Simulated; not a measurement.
# Magnetic state of GdN from several starts

Aim: find out whether GdN carries moments, and which collinear order costs least.

Program: an electronic-structure code. Level of theory: PBE with U = 6 eV on Gd f; plane-wave spin-polarised DFT, collinear, PAW, self-consistent single point; PAW set soft_1. Results are calculated unless marked as measured.

The database entry behind the starting cell differs from later determinations by our own check (about 0.3 % long), so it need not match the best structure at ambient conditions.

## Step 1: Set-up

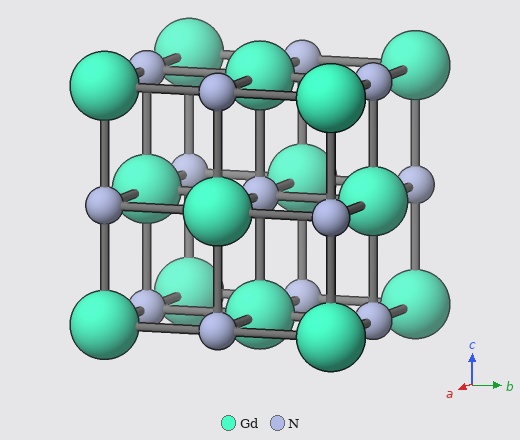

The cell as given, slightly off an axis (gadolinium teal, nitrogen light blue). This picture shows the conventional cell, with its axes. Some periodic images of atoms are drawn too.

Coordinates:

```cif
data_structure
_symmetry_space_group_name_H-M 'Fm-3m'
_symmetry_Int_Tables_number 225
_cell_length_a 4.9990
_cell_length_b 4.9990
_cell_length_c 4.9990
_cell_angle_alpha 90.000
_cell_angle_beta 90.000
_cell_angle_gamma 90.000
_cell_volume 124.93
loop_
_atom_site_label
_atom_site_type_symbol
_atom_site_symmetry_multiplicity
_atom_site_Wyckoff_symbol
_atom_site_fract_x
_atom_site_fract_y
_atom_site_fract_z
_atom_site_occupancy
Gd1 Gd 4 a 0.00000 0.00000 0.00000 1
N1 N 4 b 0.50000 0.00000 0.00000 1
```

## Step 2: Order 1, typed as ferro +

The density is converged from the given moments; the state reached depends on that start.

All moments start parallel, the simplest order.

The input, input.yaml:

```yaml
crystal:
  lattice:
    - [0.0, 2.4995, 2.4995]
    - [2.4995, 0.0, 2.4995]
    - [2.4995, 2.4995, 0.0]
  atoms:
    - { symbol: Gd, position: [0.0, 0.0, 0.0], spin: 7.0 }
    - { symbol: "N", position: [0.5, 0.5, 0.5] }
magnetization:
  spin_polarized: true
kpoints:
  mp_grid: { grid: [8, 8, 8] }
hamiltonian:
  xc: pbe
  hubbard:
    sites: [{ species: Gd, l: f, u_eff: 6.0 }]
    projectors: ortho-atomic
  pseudopotentials: { kind: paw, paw: { folder: soft_1 } }
scf:
  occupations: { method: fermi_dirac, width: 0.05 }
  lower_state_search: "off"
checkpoint:
  write: ground.run
  compress: false
  write_wavefunctions: false
  write_every: 100000
```

Started as:

```sh
dft run input.yaml --threads 4 --pin off --max-ram 8192MiB --backend cpu --events-out ev --progress --plain --runs-dir out
```

Numbers of over 12 decimals in the logs are rounded to 6 here.

What it wrote:

```text
Engine: dft, aarch64-unknown-linux-gnu
Pseudopotentials: kind: paw
Pseudopotential: Gd, paw, valence charge 18, recommended cutoff 420 eV (normal), soft_1/Gd.paw
Pseudopotential: N, paw, valence charge 5, recommended cutoff 420 eV (normal), soft_1/N.paw
Functional definition: PBE
  parameter kappa = 0.804
  parameter beta = 0.066725
  exchange = pbe_x(kappa = kappa, mu = beta*pi^2/3)
  correlation = pbe_c(beta = beta)
Crystal: 2 atoms, lattice volume = 31.231 Å³
Basis set: ecut = 420 eV, 609 PW (Γ)
Bands: 19, of which v1, the nominal top of the filled ones, is band 12 counted from 1 (11 counted from 0)
Symmetry: 48 space group operations
Space group: Fm-3m (ITA 225), of the structure as read, at distance tolerance 3.1e-5 Å
Magnetic group: BNS 225.116 (UNI 1618), of the structure as read, at distance tolerance 3.1e-5 Å
k-points: 29 of 512
Non-local potential: Gd, projectors of the file, l = 0: 3, l = 1: 2, l = 2: 2, l = 3: 3
Non-local potential: N, projectors of the file, l = 0: 2, l = 1: 2, l = 2: 1
PAW form: soft (Blöchl's): semilocal exchange-correlation on the pseudo side does not see the compensation charge
PAW one-centre angular grid: Gd, 590 points (default); XC on 64 Gauss nodes
PAW one-centre angular grid: N, 110 points (default); XC on 64 Gauss nodes
Initial density: superposition of atomic densities (chi_scale 0.1, normalization cell, long waves kept (reshape's long-wave potential 0.00 eV rms))
Starting moments: Σ|m| = 7 μB on 1 of 2 sites
Initial wavefunctions: pseudopotential atomic-orbital guess
Functional: x = pbe(κ = 0.804, μ = 0.219515), c = pbe(β = 0.066725)
SCF iter   1: F=—  HF=-9716.454930 eV  |F-HF|=—  |Δ(HF+E_count)|=         —  Δρ=2.98e-1 (↑2.34e-1 ↓2.98e-1)  dr2=1.52e0  dr2_m=2.01e1  M=7.002 μB ∫|m|=7.449 μB  β_m=1.00  ethr=3.10e-3  ⟨swp⟩=5.7  Hψ=4909  notcnv=0
preconditioner: auto → Kerker (q_TF=auto, 2.593 Å⁻¹)  [metal: Δε(μ)=0.087 eV  Ē_g=14.079 eV  σ=0.050 eV  W_gap=0.37  n_scr=14 (ndim 8)  ℏωp=30.4 eV  f_vac=0.000  D(μ)=0.15/eV (n_scr^D=0)]
spin=Collinear: Kerker preconditioning applied to the charge; magnetization (m = ρ↑ − ρ↓) channel mixes plain (no charge-response kernel on spin).
SCF iter   2: F=—  HF=-9713.724268 eV  |F-HF|=—  |Δ(HF+E_count)|=    2.73e0  Δρ=3.98e-2 (↑1.90e-2 ↓3.98e-2)  dr2=4.54e-1  dr2_m=1.17e-1  M=7.000 μB ∫|m|=7.372 μB  β_m=1.00  ethr=3.10e-3  ⟨swp⟩=2.5  Hψ=2641  notcnv=0  defer=72
SCF iter   3: F=—  HF=-9716.479258 eV  |F-HF|=—  |Δ(HF+E_count)|=    2.75e0  Δρ=1.20e-2 (↑1.10e-2 ↓1.20e-2)  dr2=8.22e-2  dr2_m=5.66e-4  M=7.000 μB ∫|m|=7.335 μB  β_m=1.00  ethr=1.97e-3  ⟨swp⟩=2.0  Hψ=1985  notcnv=0  defer=72
SCF iter   4: F=—  HF=-9718.042886 eV  |F-HF|=—  |Δ(HF+E_count)|=    1.56e0  Δρ=3.20e-3 (↑3.20e-3 ↓3.19e-3)  dr2=4.38e-3  dr2_m=9.65e-4  M=7.000 μB ∫|m|=7.323 μB  β_m=0.30  ethr=3.57e-4  ⟨swp⟩=2.8  Hψ=2349  notcnv=0  defer=72
SCF iter   5: F=—  HF=-9718.788666 eV  |F-HF|=—  |Δ(HF+E_count)|=   7.46e-1  Δρ=3.65e-3 (↑3.31e-3 ↓3.65e-3)  dr2=3.22e-3  dr2_m=1.34e-3  M=7.000 μB ∫|m|=7.319 μB  β_m=0.30  ethr=1.90e-5  ⟨swp⟩=2.5  Hψ=2177  notcnv=0  defer=71
SCF iter   6: F=—  HF=-9719.149450 eV  |F-HF|=—  |Δ(HF+E_count)|=   3.61e-1  Δρ=2.98e-3 (↑2.02e-3 ↓2.98e-3)  dr2=1.40e-3  dr2_m=1.36e-3  M=7.000 μB ∫|m|=7.315 μB  β_m=0.30  ethr=1.40e-5  ⟨swp⟩=2.6  Hψ=2307  notcnv=0  defer=71
Mixer restart at iter 6: flushing history
spin-set hold released at iteration 6 (site moments contracting): the magnetisation degrees of freedom join the quasi-Newton model from the next iteration; the mixer history was flushed
SCF iter   7: F=—  HF=-9719.327359 eV  |F-HF|=—  |Δ(HF+E_count)|=   1.78e-1  Δρ=2.81e-3 (↑1.76e-3 ↓2.81e-3)  dr2=9.47e-4  dr2_m=1.23e-3  M=7.000 μB ∫|m|=7.313 μB  β_m=0.65  ethr=6.07e-6  ⟨swp⟩=2.2  Hψ=1968  notcnv=0  defer=71
SCF iter   8: F=—  HF=-9719.505517 eV  |F-HF|=—  |Δ(HF+E_count)|=   1.78e-1  Δρ=1.35e-3 (↑1.35e-3 ↓7.33e-4)  dr2=1.96e-4  dr2_m=2.93e-4  M=7.000 μB ∫|m|=7.309 μB  β_m=0.70  ethr=4.12e-6  ⟨swp⟩=3.6  Hψ=2547  notcnv=0  defer=71
SCF iter   9: F=—  HF=-9719.505559 eV  |F-HF|=—  |Δ(HF+E_count)|=   4.15e-5  Δρ=3.84e-4 (↑2.80e-4 ↓3.84e-4)  dr2=4.07e-5  dr2_m=2.07e-5  M=7.000 μB ∫|m|=7.310 μB  β_m=0.73  ethr=8.53e-7  ⟨swp⟩=2.0  Hψ=1941  notcnv=0  defer=70
SCF iter  10: F=—  HF=-9719.505572 eV  |F-HF|=—  |Δ(HF+E_count)|=   1.36e-5  Δρ=2.22e-4 (↑2.22e-4 ↓1.13e-4)  dr2=1.98e-5  dr2_m=5.06e-6  M=7.000 μB ∫|m|=7.310 μB  β_m=0.76  ethr=1.77e-7  ⟨swp⟩=2.4  Hψ=2018  notcnv=0  defer=70
SCF iter  11: F=—  HF=-9719.505575 eV  |F-HF|=—  |Δ(HF+E_count)|=   2.51e-6  Δρ=1.05e-4 (↑1.05e-4 ↓4.75e-5)  dr2=2.53e-6  dr2_m=1.13e-6  M=7.000 μB ∫|m|=7.310 μB  β_m=0.72  ethr=8.59e-8  ⟨swp⟩=2.0  Hψ=1220  notcnv=0  defer=67
SCF iter  12: F=—  HF=-9719.505575 eV  |F-HF|=—  |Δ(HF+E_count)|=   5.43e-7  Δρ=2.38e-5 (↑2.38e-5 ↓2.37e-5)  dr2=7.49e-7  dr2_m=2.79e-8  M=7.000 μB ∫|m|=7.310 μB  β_m=0.83  ethr=1.10e-8  ⟨swp⟩=2.0  Hψ=1463  notcnv=0  defer=67
SCF iter  13: F=-9719.505576 eV  HF=-9719.505576 eV  |F-HF|=7.99e-9  |Δ(HF+E_count)|=   3.00e-7  Δρ=5.66e-6 (↑4.33e-6 ↓5.66e-6)  dr2=2.76e-8  dr2_m=2.02e-9  M=7.000 μB ∫|m|=7.310 μB  ethr=4.35e-10  ⟨swp⟩=1.8  Hψ=2767  notcnv=0
SCF 1 converged in 13 iterations: F = -9719.505576 eV  dr2 = 2.76e-8
  greatest PAW one-centre occupation: 0.997 electrons in one spin orbital (limit 2), on the Gd atom at site 0 (counted from 0), in its partial waves of l = 0
SCF converged after 13 iterations
Magnetization: 7.0000 μB (15.0000 up, 8.0000 down)
Absolute magnetization: 7.3102 μB (∫|ρ↑−ρ↓|, with the PAW one-centre terms)
Spin contamination: 0.0336 ħ² per cell (⟨S²⟩ above its minimum at these occupations)
Per-site moments (μB) at R_I (Å): [(6.937410, 1.03104375), (-0.153449, 1.03104375)]
Free energy (F): -9719.505576 eV
Harris-Foulkes:  -9719.505576 eV  (|F-HF|=7.99e-9)
Internal energy: -9719.504201 eV  (E = F + TS)
E sigma→0 (E₀):  -9719.504888 eV
Entropy (-TS):   -0.001374 eV (-0.687 meV/atom)
Fermi energy:    14.128013 eV
--- Per-component energies (eV) ---
  E_band       = 39.107120
  E_kinetic    = 486.303407
  E_local      = -2004.394131  (includes V_loc(G=0)·N_el)
  E_nonlocal   = 480.972489
  E_hartree    = 816.129367
  E_xc         = -277.848895
  E_vxc        = -295.179108  (∫ρ·V_xc dr)
  E_hubbard    = 0.191222  (on-site DFT+U / exact-exchange correction)
  E_vhub       = -20.759078  (the Hubbard potential's part of the band-sum identity)
  E_paw        = -6633.777704  (= ΣΔE_a)
  E_vpaw       = -240.091432  (= ΣTr[D̂ρ^β])
  E_aug_tail   = 0.000826  (compensation charges beyond the density's cutoff)
  E_ewald      = -2587.080782
  E_smearing   = -0.001374  (= −TS)
  E_closure    = 0.000000  (closes the sum)
  Σ components = -9719.505576   (vs F -9719.505576, Δ=0.00e0)
Occupation matrices written to <dir>
```

Elapsed: 0.7 s, on 4 threads of Arm Neoverse V2, shared host; peak memory 0.28 GiB.

Site moment by atom:

| atom | site moment (μB) |
| --- | --- |
| Gd1 | 6.94 |
| N2 | -0.15 |

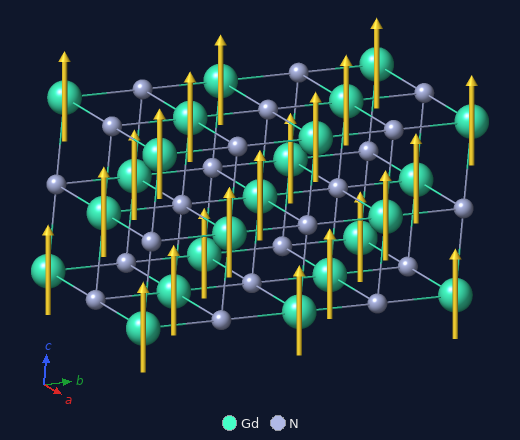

Site moment as arrows, the longest 6.94 μB. Up and down stand for the sign. Arrows give size and sign along the axis of quantisation, drawn up and down the page. 1×2×1 conventional cells are drawn. Some periodic images of atoms are drawn too.

The run ends ferromagnetic, with moments up to 6.94 μB.

## Step 3: Order 2, typed as antiferro q=(0,1/2,1/2) +−

Wavevectors q are in fractions of the reciprocal vectors of the first cell as typed.

Opposed moments come next; the k mesh has the same density, so that energies compare.

The cell is doubled to 4 atoms to hold this order.

input.yaml, the sections that differ from step 2:

```yaml
crystal:
  lattice:
    - [0.0, 2.4995, 2.4995]
    - [4.999, 0.0, 4.999]
    - [4.999, 2.4995, 2.4995]
  atoms:
    - { symbol: Gd, position: [0.0, 0.0, 0.0], spin: 7.0 }
    - { symbol: Gd, position: [0.0, 0.5, 0.0], spin: -7.0 }
    - { symbol: "N", position: [0.5, 0.0, 0.5] }
    - { symbol: "N", position: [0.5, 0.5, 0.5] }
kpoints:
  mp_grid: { grid: [8, 4, 8] }
# magnetization, hamiltonian, scf, checkpoint: as in step 2
```

What it wrote:

```text
basis.fft_grid_basis auto: the FFT boxes are laid along the combinations [[1, 0, 0], [0, 1, -1], [-1, 0, 1]] of the cell's own vectors, 3.535, 3.535 and 4.999 Å long. The dense box has 24×24×36 points. Along the cell's own vectors, as sized, it would have 24×48×45, 2.50 times as many. basis.fft_grid_basis: typed keeps the cell's own vectors: state it where this run's energies or levels are differenced outside the engine with another run's, or held beside a run that keeps those vectors.
[...]
Crystal: 4 atoms, lattice volume = 62.463 Å³
Basis set: ecut = 420 eV, 1229 PW (Γ), FFT grids on a1, a2−a3, −a1+a3
Bands: 36, of which v1, the nominal top of the filled ones, is band 23 counted from 1 (22 counted from 0)
Symmetry: 16 space group operations
[...]
k-points: 39 of 256
[...]
Starting moments: Σ|m| = 14 μB on 2 of 4 sites
Starting magnetic order: antiferromagnet; a translation exchanges its spin sublattices: spin-degenerate at every k-point
[...]
SCF iter   1: F=—  HF=-19433.274786 eV  |F-HF|=—  |Δ(HF+E_count)|=         —  Δρ=2.68e-1 (↑2.68e-1 ↓2.68e-1)  dr2=2.92e0  dr2_m=4.03e1  M=0.000 μB ∫|m|=14.460 μB  β_m=1.00  ethr=3.10e-3  ⟨swp⟩=5.5  Hψ=5342  notcnv=0  defer=43
[...]
spin=Collinear: Resta preconditioning applied to the charge; magnetization (m = ρ↑ − ρ↓) channel mixes plain (no charge-response kernel on spin).
SCF iter   2: F=—  HF=-19427.270331 eV  |F-HF|=—  |Δ(HF+E_count)|=    6.00e0  Δρ=3.01e-2 (↑3.01e-2 ↓3.01e-2)  dr2=7.48e-1  dr2_m=2.16e-1  M=0.000 μB ∫|m|=14.343 μB  β_m=1.00  ethr=3.10e-3  ⟨swp⟩=2.9  Hψ=3095  notcnv=0  defer=182
[...]
SCF iter  13: F=-19438.986459 eV  HF=-19438.986459 eV  |F-HF|=2.72e-9  |Δ(HF+E_count)|=   9.74e-8  Δρ=2.49e-6 (↑2.49e-6 ↓2.49e-6)  dr2=5.79e-9  dr2_m=1.67e-9  M=0.000 μB ∫|m|=14.271 μB  ethr=2.17e-10  ⟨swp⟩=3.1  Hψ=3156  notcnv=0
SCF 1 converged in 13 iterations: F = -19438.986459 eV  dr2 = 5.79e-9
[...]
SCF converged after 13 iterations
Magnetization: 0.0000 μB (23.0000 up, 23.0000 down)
Absolute magnetization: 14.2708 μB (∫|ρ↑−ρ↓|, with the PAW one-centre terms)
[...]
Per-site moments (μB) at R_I (Å): [(6.921445, 1.03104375), (-6.921445, 1.03104375), (0.053316, 1.03104375), (-0.053316, 1.03104375)]
Free energy (F): -19438.986459 eV
[...]
Internal energy: -19438.984476 eV  (E = F + TS)
E sigma→0 (E₀):  -19438.985467 eV
Entropy (-TS):   -0.001982 eV (-0.496 meV/atom)
Fermi energy:    14.129669 eV
[...]
Occupation matrices written to <dir>
```

It took 1.7 s on 4 threads; peak memory 0.45 GiB; 6 s of CPU time.

Site moment by atom:

| atom | site moment (μB) |
| --- | --- |
| Gd1 | 6.92 |
| Gd2 | -6.92 |
| N3 | 0.05 |
| N4 | -0.05 |

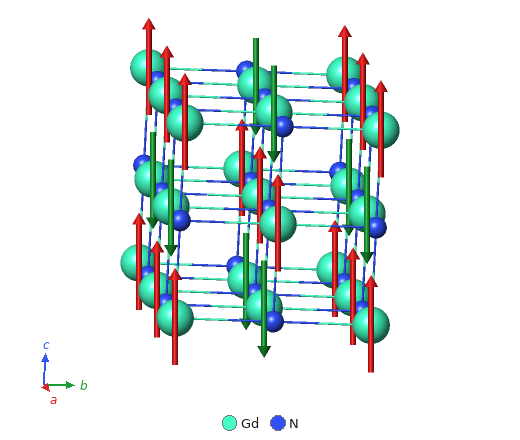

Site moment as arrows, the longest 6.92 μB. Up and down stand for the sign. Arrows give size and sign along the axis of quantisation, drawn up and down the page. The two directions have two colours. 2×1×1 conventional cells are drawn. Some periodic images of atoms are drawn too.

The run ends antiferromagnetic, with moments up to 6.92 μB, 6.17 meV an atom above the first run in free energy.

## Step 4: Run 3 (antiferro q=(0,0,1/2) +−)

A self-consistent run from these starting moments shows which magnetic state they lead to.

The cell is doubled to 4 atoms to hold this order.

This run holds the same structure in another cell (b 7.070 → 3.535 Å, c 6.122 → 7.070 Å, α 30.0 → 60.0°, β 54.7 → 60.0°).

input.yaml, the sections that differ from step 3:

```yaml
crystal:
  lattice:
    - [0.0, 2.4995, 2.4995]
    - [2.4995, 0.0, 2.4995]
    - [4.999, 4.999, 0.0]
  atoms:
    - { symbol: Gd, position: [0.0, 0.0, 0.0], spin: 7.0 }
    - { symbol: Gd, position: [0.0, 0.0, 0.5], spin: -7.0 }
    - { symbol: "N", position: [0.5, 0.5, 0.25] }
    - { symbol: "N", position: [0.5, 0.5, 0.75] }
kpoints:
  mp_grid: { grid: [8, 8, 4] }
# magnetization, hamiltonian, scf, checkpoint: as in step 3
```

What it wrote:

```text
[...]
Crystal: 4 atoms, lattice volume = 62.463 Å³
Basis set: ecut = 420 eV, 1219 PW (Γ)
Bands: 36, of which v1, the nominal top of the filled ones, is band 23 counted from 1 (22 counted from 0)
Symmetry: 12 space group operations
[...]
k-points: 35 of 256
[...]
Starting moments: Σ|m| = 14 μB on 2 of 4 sites
[...]
Per-site moments (μB) at R_I (Å): [(6.927526, 1.03104375), (-6.927526, 1.03104375), (-1.1427667482034357e-16, 1.03104375), (8.035813295354012e-17, 1.03104375)]
Free energy (F): -19438.989502 eV
[...]
Internal energy: -19438.987514 eV  (E = F + TS)
E sigma→0 (E₀):  -19438.988508 eV
Entropy (-TS):   -0.001989 eV (-0.497 meV/atom)
Fermi energy:    14.109431 eV
[...]
Occupation matrices written to <dir>
[key lines of the parts left out:]
SCF converged after 13 iterations
Magnetization: 0.0000 μB (23.0000 up, 23.0000 down)
```

It took 1.5 s on 4 threads; peak memory 0.44 GiB.

Site moment by atom:

| atom | site moment (μB) |
| --- | --- |
| Gd1 | 6.93 |
| Gd2 | -6.93 |
| N3 | 0.00 |
| N4 | 0.00 |

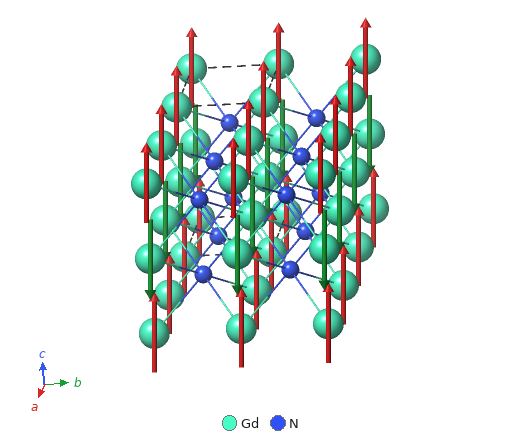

Site moment as arrows, the longest 6.93 μB. Up and down stand for the sign. Arrows give size and sign along the axis of quantisation, drawn up and down the page. The two directions have two colours. Bonds to atoms that aren't drawn are left out. 3×2×1 cells are drawn. Some periodic images of atoms are drawn too.

The run ends antiferromagnetic, with moments up to 6.93 μB, 5.41 meV an atom above the first run in free energy.

## Step 5: Energies of the orders

Lowest of the starts tried; no proof of the ground state. Ranking, by row:

| typed order | final state | order kept | energy over the lowest (meV an atom) | energy (meV a magnetic atom) | largest moment (μB) | net moment (μB a cell) | atoms |
| --- | --- | --- | --- | --- | --- | --- | --- |
| ferro + | ferromagnetic | yes | 0 | 0 | 6.937 | 7 | 2 |
| antiferro q=(0,0,1/2) +- | antiferromagnetic | yes | 5.412 | 10.82 | 6.928 | 0 | 4 |
| antiferro q=(0,1/2,1/2) +- | antiferromagnetic | yes | 6.173 | 12.35 | 6.921 | 0 | 4 |

## Step 6: Do the couplings give these energies?

Couplings from a run on the lowest state (constrained moments), the nearest shells, then any above a tenth of the largest J:

| pair | distance (Å) | mean J (meV) | range within the shell (meV) |
| --- | --- | --- | --- |
| Gd–Gd | 3.53 | 0.666 | 0 |
| Gd–Gd | 5.00 | 0.0825 | 0 |
| Gd–Gd | 6.12 | 0.0120 | 0 |
| Gd–Gd | 7.07 | 0.0302 | 0 |
| Gd–Gd | 7.90 | 0.0186 | 0 |
| Gd–Gd | 8.66 | 0.0019 | 0 |
| Gd–Gd | 9.35 | 0.00242 | 0 |
| Gd–Gd | 10.00 | 0.00564 | 0 |

With E = −Σ J e·e over ordered pairs, summed pair by pair out to 11.18 Å, the orders cost (meV a magnetic atom):

| typed order | self-consistent | from the couplings |
| --- | --- | --- |
| ferro + | 0.0 | 0.0 |
| antiferro q=(0,0,1/2) +- | 10.8 | 10.2 |
| antiferro q=(0,1/2,1/2) +- | 12.3 | 12.0 |

## Step 7: Results

```json
{
 "lowest state found": "ferromagnetic (typed ferro +)",
 "largest site moment in that state": "6.94 μB",
 "net moment a cell in that state": "7 μB",
 "next state": "antiferromagnetic, 10.8 meV a magnetic atom higher"
}
```

**Reading.** Of the runs that finished, the ferromagnetic state from the start «ferro +» lies lowest, with moments up to 6.94 μB, 11 meV a magnetic atom below the next, an antiferromagnetic state. The moments on Gd change by no more than 1 % between the orders, so they keep their size. The couplings rank the orders as the self-consistent runs do; the largest miss is 0.626 meV, on an order at 10.8 meV.

What this leaves open: Only free energies at a smearing of 0.05 eV are compared; with states at the Fermi level the differences shift at zero width. Only 3 distinct end states were reached, which is no proof of the ground state: further patterns and wavevectors are not in the ranking. The cell is a database entry; whether it is the phase that this substance takes at low temperature was not checked, so the results belong to this structure alone. The program's own search for lower states was off in the run that this rests on. The 4f shell is half filled, so it carries no orbital moment to first order.

[Logs and program files are shortened in this print: banners, set-up blocks, solver, clock and traceback lines can be left out without a mark of their own.]

[Logs are printed without paths, hosts, clocks, repeated set-up lines and the standing remarks that a program may print on its own settings, such as how far it seeks lower states.]

[Hosts, paths, dates, database ids (printed as entryN), source tags and the programs' standing remarks are cut or masked in the printed files.]

[Where a cell is said to come from a database of computed structures, the database is the Materials Project.]
